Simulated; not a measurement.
# V_F in ScOF: formation energy and charge states

An F vacancy (V_F) in ScOF (P2₁/c), in a supercell of 48 atoms. The energies are LDA results of an electronic-structure code. Formation energies are given with chemical potentials of the pure elements. For F this is the F-rich limit, where the defect costs the most; other conditions shift all charge states alike. The solid line is the lowest formation energy, dotted lines continue each charge state, and the slope is the charge.

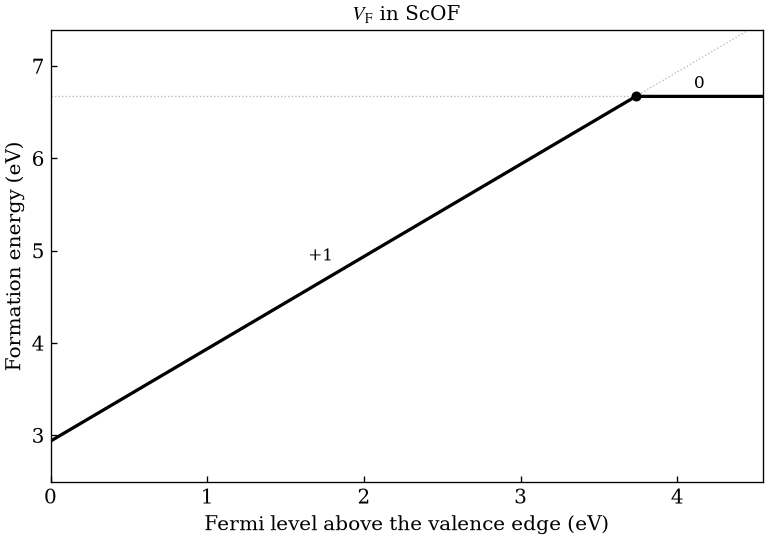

## Read from the plot

1. Which charge state is the lowest with the Fermi level 0.9 eV above the valence edge, and what does the defect cost there?
2. Where is the level ε(+1/0)?
3. Does it act as a donor or an acceptor when the Fermi level is in the middle of the gap?

## Answers

1. +1, at 3.84 eV.
2. 3.73 eV above the valence edge, which is 0.81 eV below the conduction edge.
3. As a donor: it is positively charged.

Charge states from +1 to 0 were run. LDA gives a gap of 4.55 eV, probably less than the measured one, and it can misplace deep levels by an eV or more. Whether ScOF takes this structure at room conditions isn't tested here.

Values given without a source come from calculations.

Measured cost of this study's runs, whether or not they are used above, all on 4 threads of Intel Xeon 6975P-C (Granite Rapids), shared host:

| run | level | formula | atoms | charge | k-mesh | cutoff | wall time |
| --- | --- | --- | --- | --- | --- | --- | --- |
| relaxation of atoms | LDA | Sc16O16F15 | 47 | +1 | 1×1×1 | 420 eV | 9.5 s |
| relaxation of atoms | LDA, spin-polarised | Sc16O16F15 | 47 | 0 | 1×1×1 | 420 eV | 20 s |
| relaxation of atoms | LDA | ScOF | 48 | 0 | 1×1×1 | 420 eV | 8.1 s |
| SCF | LDA | Sc16O16F15 | 47 | +1 | 1×1×1 | 420 eV | 2.6 s |
| SCF | LDA, spin-polarised | Sc16O16F15 | 47 | 0 | 1×1×1 | 420 eV | 7.4 s |
| SCF and fields at the nuclei | LDA, spin-polarised | Sc16O16F15 | 47 | 0 | 1×1×1 | 420 eV | 11 s |
| SCF | LDA | ScOF | 48 | 0 | 1×1×1 | 420 eV | 2.8 s |
| SCF and bands | LDA | ScOF | 12 | 0 | 6×6×6 | 420 eV | 15 s |
| place-levels (post-processing) | LDA | Sc16O16F15 | 47 | 0 | – | – | 0.15 s |

Each time is that of one step. Some steps read the files of earlier runs, which need not all be listed here.
